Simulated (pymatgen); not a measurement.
# Powder pattern of YbAl₃

YbAl₃ is cubic, space group Pm3̄m (No. 221). This is a computed pattern, not a measured one: kinematic neutron intensities for neutrons of 1.1545 Å from 0° to 95°, with B factors of 0.7 to 1.2 Å², nuclear scattering alone. Lines under 0.5 % of the strongest are left out.

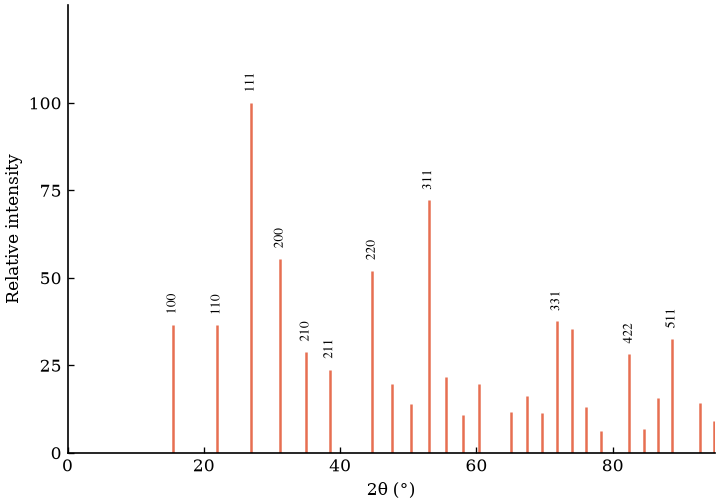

## Exercises

1. Where would the line at 44.72° stand with neutrons of 1.8 Å?
2. What d belongs to the highest line, at 2θ = 26.94°?
3. The line at 44.72° is (220). How long is the edge of the cubic cell?

## Answers

1. The spacing stays at 1.518 Å, so sin θ = 1.8 / (2 × 1.518) = 0.5929 and 2θ = 72.8°.
2. d = λ / (2 sin θ) = 1.1545 / (2 × sin 13.470°) = 2.478 Å; the planes are (111).
3. a = d√8 = 1.518 × 2.828 = 4.29 Å.

Run time: 1.3 s on 1 thread of Arm Neoverse V2, shared host (pymatgen, neutron powder pattern, YbAl3).
